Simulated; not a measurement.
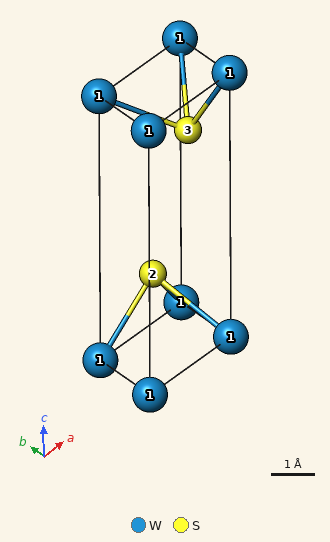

The input geometry (ball-and-stick view of the reduced cell, seen slightly off an axis; atoms are numbered from 1 in the order of the input). An atom can appear more than once, as a periodic image. Near neighbours in the periodic cell (some may lie outside the picture): W has 6 S at 2.37 to 2.44 Å; S has 3 W at 2.37 to 2.44 Å.

**Field-gradient calculation of WS2**

System: WS2 (3 atoms in the cell).
Method: DFT, PBEsol, PAW with the program's default frozen-core files, scalar-relativistic, no spin polarisation.

The structure derives from an entry of the Crystallography Open Database. It belongs to a series of runs on one base structure; here: equal xy, yz and zx shear strains of +2 %, PAW files. Figures and captions count atoms from 1; the log counts them from 0 in places.

**Input file**
```yaml
crystal:
  lattice:
    - [1.6497500473, 0.9890596007, 6.1882363668]
    - [-1.5082507213, 0.9574795931, 6.1566563591]
    - [0.0434005741, -1.7616392938, 6.1450972741]
  atoms:
    - { symbol: W, position: [0.0, 0.0, 0.0] }
    - { symbol: S, position: [0.7503, 0.7503, 0.7503] }
    - { symbol: S, position: [0.581, 0.581, 0.581] }
kpoints:
  mp_grid: { grid: [15, 15, 15] }
scf:
  occupations: { method: fermi_dirac, width: 0.03 }
hamiltonian:
  xc: pbesol
  pseudopotentials: { kind: paw }
output:
  forces: true
  stress: true
  eigenvalues: true
  efg: { contact_densities: true }
```

Launched with:
```bash
dft run input.yaml --threads 1 --pin off --max-ram 4096MiB --backend cpu --events-out ev --progress --plain --runs-dir out
```

**The program's output**
```
basis.fft_grid_basis auto: the FFT boxes are laid along the combinations [[1, -1, 0], [0, 1, -1], [0, 0, 1]] of the cell's own vectors, 3.158, 3.131 and 6.393 Å long. The dense box has 24×24×45 points. Along the cell's own vectors, as sized, it would have 45×45×45, 3.52 times as many. basis.fft_grid_basis: typed keeps the cell's own vectors: state it where this run's energies or levels are differenced outside the engine with another run's, or held beside a run that keeps those vectors.
W: output.efg is read without spin–orbit coupling, which moves field gradients at and beside such atoms by some per cent and up to a factor of two; PAW files take it under magnetization.noncollinear and magnetization.spin_orbit
Engine: dft, aarch64-unknown-linux-gnu
Pseudopotentials: kind: paw
Pseudopotential: W, paw, valence charge 14, recommended cutoff 420 eV (normal), W.paw
Pseudopotential: S, paw, valence charge 6, recommended cutoff 420 eV (normal), S.paw
Functional definition: PBEsol
  exchange = pbesol_x
  correlation = pbesol_c
Crystal: 3 atoms, lattice volume = 53.216 Å³
Basis set: ecut = 420 eV, 1031 PW (Γ), FFT grids on a1−a2, a2−a3, a3, exchange–correlation on 48×48×90 points (8 copies of the dense FFT grid, shifted against one another)
Bands: 17, of which v1, the nominal top of the filled ones, is band 13 counted from 1 (12 counted from 0)
Symmetry: 1 space group operations
Space group: P1 (ITA 1), of the structure as read, at distance tolerance 3.8e-5 Å
k-points: 1688 of 3375 (time reversal used)
Non-local potential: W, projectors of the file, l = 0: 3, l = 1: 2, l = 2: 2, l = 3: 1
Non-local potential: S, projectors of the file, l = 0: 2, l = 1: 2, l = 2: 2
PAW form: soft (Blöchl's): semilocal exchange-correlation on the pseudo side does not see the compensation charge
PAW frozen core: W, regenerated for the run's functional, and the local potential with it (the file was generated under x = pbe(κ = 0.804, μ = 0.2195149727645171), c = pbe(β = 0.06672455060314922))
PAW frozen core: S, regenerated for the run's functional, and the local potential with it (the file was generated under x = pbe(κ = 0.804, μ = 0.2195149727645171), c = pbe(β = 0.06672455060314922))
PAW one-centre angular grid: W, 590 points (default); XC on 64 Gauss nodes
PAW one-centre angular grid: S, 110 points (default); XC on 64 Gauss nodes
Initial density: superposition of atomic densities (neutral atoms: chi_scale 0, normalization atom), corrected by the library's trained network
Initial wavefunctions: pseudopotential atomic-orbital guess
Functional: x = pbesol(κ = 0.804, μ = 0.12345679012345678), c = pbesol(β = 0.046)
SCF iter   1: F=—  HF=-12029.044158 eV  |F-HF|=—  |Δ(HF+E_count)|=         —  Δρ=8.29e-3  dr2=5.76e-2  ethr=1.77e-3  ⟨swp⟩=6.0  Hψ=169778  notcnv=0
preconditioner: auto → none  [insulator: Δε(μ)=1.006 eV  Ē_g=8.786 eV  σ=0.030 eV  W_gap=1.00  n_scr=16 (ndim 8)  ℏωp=21.6 eV  f_vac=0.016  D(μ)=0.00/eV (n_scr^D=0)  ε∞_Penn≈7.0]
SCF iter   2: F=—  HF=-12029.062611 eV  |F-HF|=—  |Δ(HF+E_count)|=   1.85e-2  Δρ=9.29e-3  dr2=1.59e-1  ethr=2.22e-4  ⟨swp⟩=3.3  Hψ=67436  notcnv=0  recentre
SCF iter   3: F=—  HF=-12029.037274 eV  |F-HF|=—  |Δ(HF+E_count)|=   2.53e-2  Δρ=3.62e-3  dr2=5.91e-3  ethr=2.22e-4  ⟨swp⟩=3.0  Hψ=50607  notcnv=0
SCF iter   4: F=—  HF=-12029.038273 eV  |F-HF|=—  |Δ(HF+E_count)|=   1.00e-3  Δρ=1.03e-3  dr2=1.85e-4  ethr=2.27e-5  ⟨swp⟩=2.3  Hψ=48090  notcnv=0
SCF iter   5: F=—  HF=-12029.038517 eV  |F-HF|=—  |Δ(HF+E_count)|=   2.44e-4  Δρ=2.45e-4  dr2=3.41e-5  ethr=7.11e-7  ⟨swp⟩=2.0  Hψ=41165  notcnv=0
SCF iter   6: F=—  HF=-12029.038513 eV  |F-HF|=—  |Δ(HF+E_count)|=   3.97e-6  Δρ=1.17e-4  dr2=1.43e-5  ethr=1.31e-7  ⟨swp⟩=2.0  Hψ=41975  notcnv=0
SCF iter   7: F=—  HF=-12029.038513 eV  |F-HF|=—  |Δ(HF+E_count)|=   5.19e-7  Δρ=4.73e-5  dr2=2.06e-6  ethr=5.48e-8  ⟨swp⟩=1.3  Hψ=31745  notcnv=0
SCF iter   8: F=-12029.038513 eV  HF=-12029.038513 eV  |F-HF|=5.78e-9  |Δ(HF+E_count)|=   1.51e-7  Δρ=9.29e-6  dr2=4.28e-8  ethr=3.85e-10  ⟨swp⟩=4.2  Hψ=130404  notcnv=0
SCF 1 converged in 8 iterations: F = -12029.038513 eV  dr2 = 4.28e-8
  greatest PAW one-centre occupation: 1.000 electrons in one spin orbital (limit 2), on the W atom at site 0 (counted from 0), in its partial waves of l = 0
```

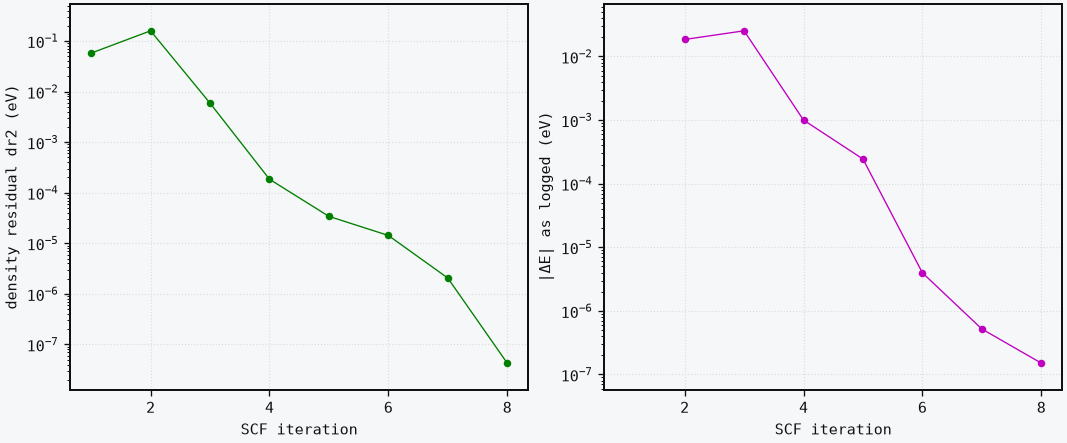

Convergence of the self-consistent field: density residual dr2 and size of the energy change against the SCF iteration. The residual comes down, with one marked jump up, by a factor of about 3, at step 2.

```
SCF converged after 8 iterations
Free energy (F): -12029.038513 eV
Harris-Foulkes:  -12029.038513 eV  (|F-HF|=5.78e-9)
Internal energy: -12029.038513 eV  (E = F + TS)
E sigma→0 (E₀):  -12029.038513 eV
Fermi energy:    12.128661 eV
--- Per-component energies (eV) ---
  E_band       = -188.896108
  E_kinetic    = 666.718598
  E_local      = -1759.239432  (includes V_loc(G=0)·N_el)
  E_nonlocal   = 60.368407
  E_hartree    = 697.835218
  E_xc         = -458.703630
  E_vxc        = -415.002420  (∫ρ·V_xc dr)
  E_paw        = -9604.517844  (= ΣΔE_a)
  E_vpaw       = -137.411140  (= ΣTr[D̂ρ^β])
  E_aug_tail   = -0.000063  (compensation charges beyond the density's cutoff)
  E_ewald      = -1631.845459
  E_core_change = 0.345691  (= ΣΔE_core)
  E_smearing   = -0.000000  (= −TS)
  E_closure    = 0.000000  (closes the sum)
  Σ components = -12029.038513   (vs F -12029.038513, Δ=0.00e0)
--- Forces (eV/Å), atoms counted from 1 ---
  atom   1  W      0.13848467     0.01915958    -0.63091270
  atom   2  S     -0.37667675    -0.30908193     0.27301836
  atom   3  S      0.23819011     0.28991929     0.35804387
  max |Σ_I F_I| component: 1.50e-4 eV/Å
--- Stress (GPa, compression-positive) ---
       -0.884839      -2.136684      -3.146926
       -2.136684      -0.590900      -3.029044
       -3.146926      -3.029044       0.301135
  P = ⅓ Tr σ = -0.3915 GPa (-3.915 kbar)
--- PAW observables at the nuclei: V_zz in 10²¹ V/m², potentials from the cell's mean, atoms counted from 1 ---
  atom   1  W  V_zz =   -18.547138   η = 0.3727   by run symmetry: allowed
            electrostatic potential = -14806.128296 V   contact ρ = 8810861.471880 e/Å³
  atom   2  S  V_zz =    -5.048900   η = 0.1864   by run symmetry: allowed
            electrostatic potential = -1638.483986 V   contact ρ = 19703.258663 e/Å³
  atom   3  S  V_zz =    -4.233376   η = 0.1003   by run symmetry: allowed
            electrostatic potential = -1638.450892 V   contact ρ = 19703.814066 e/Å³
--- Band table (eV; the first three rows and the last of 1688) ---
  k-point 0: bands = ["-62.8804", "-27.1884", "-27.0179", "-26.9853", "-4.0153", "-1.9966", "3.9578", "7.9710", "8.2238", "9.3035", "9.4041", "10.1010", "10.4394", "13.7459", "13.8813", "14.0844", "14.3586"]
  k-point 1: bands = ["-62.8796", "-27.1855", "-27.0283", "-26.9950", "-3.9374", "-1.9752", "4.0544", "7.8550", "8.2152", "9.0421", "9.2331", "10.1428", "10.5336", "13.6910", "13.8927", "14.0245", "14.2389"]
  k-point 2: bands = ["-62.8772", "-27.1771", "-27.0671", "-27.0128", "-3.7108", "-1.9127", "4.3278", "7.3897", "8.3540", "8.4896", "8.9191", "10.1065", "10.5672", "13.3415", "13.8006", "14.0269", "14.4030"]
  k-point 1687: bands = ["-62.8627", "-27.3656", "-27.1235", "-27.0661", "-1.8129", "-1.4187", "4.2821", "5.7962", "6.2891", "7.6133", "9.0480", "9.8856", "9.9498", "13.8987", "14.1713", "15.2145", "15.5984"]
```

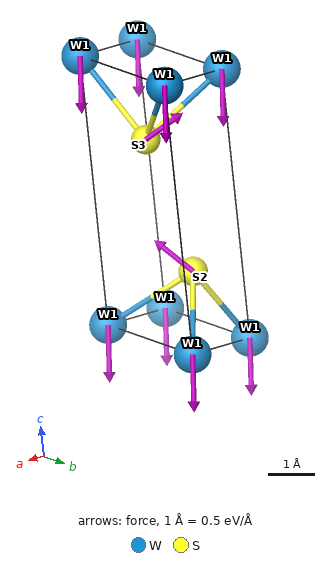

Forces on the atoms as pink arrows (ball-and-stick view of the reduced cell, seen slightly off an axis; atoms are numbered from 1 in the order of the input). The largest act on W1 (0.65 eV/Å); S2 (0.56 eV/Å); S3 (0.52 eV/Å). The geometry is not a stationary point of this energy.

**Results in brief**

```json
{"quantity": "outcome", "value": "converged"}
{"quantity": "space group (tolerance 0.01 Å)", "value": "P1 (1)"}
{"quantity": "electrons treated", "value": "26"}
{"quantity": "free energy", "value": "−12029.0385 eV"}
{"quantity": "Fermi energy", "value": "12.129 eV"}
{"quantity": "pressure", "value": "−0.39 GPa"}
{"quantity": "field gradient V_zz (10²¹ V/m²)", "value": "W −18.55, S −5.05, S −4.23"}
{"quantity": "largest force (length of the vector)", "value": "0.646 eV/Å"}
{"quantity": "hardware", "value": "1 thread of Arm Neoverse V2, 112 GiB of memory available, shared host"}
{"quantity": "wall time", "value": "2.3 min"}
{"quantity": "peak memory", "value": "1.7 GiB"}
```

**Notes**

The program warns: the field gradients leave out spin–orbit coupling. Spin–orbit coupling is left out, which matters for W.
